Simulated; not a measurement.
# LaCrGe₃: which moments are parallel?

LaCrGe₃ in the hexagonal space group P6₃/mmc. Collinear spins, PBE. Arrows show the moments; their direction in space is only a way to draw them. Other atoms are drawn small. Thin lines mark a cell that repeats in the calculation.

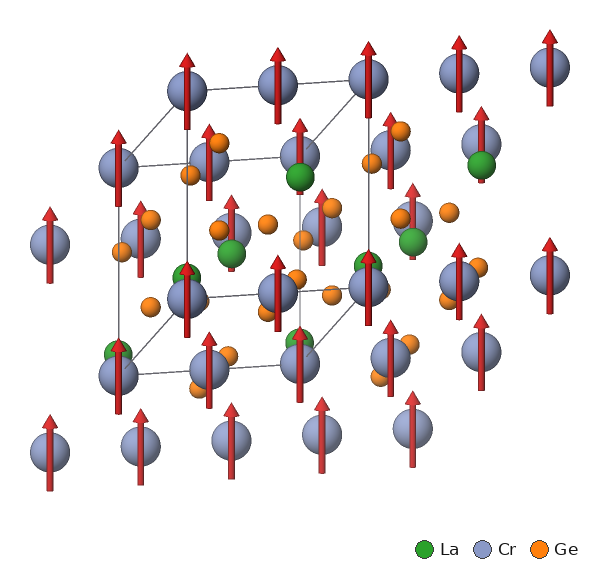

The Cr atoms carry 1.53 μB each, as the program attributes them to the atoms. All Cr moments point the same way: the order is ferromagnetic. Whether this order is the lowest in energy takes runs of other orders to tell.

Measured cost: 19 s on 4 threads of AMD EPYC 7R43 (Zen 3), shared host (SCF, PBE, spin-polarised, LaCrGe3, 10 atoms, k-mesh 6×6×6, cutoff 420 eV).
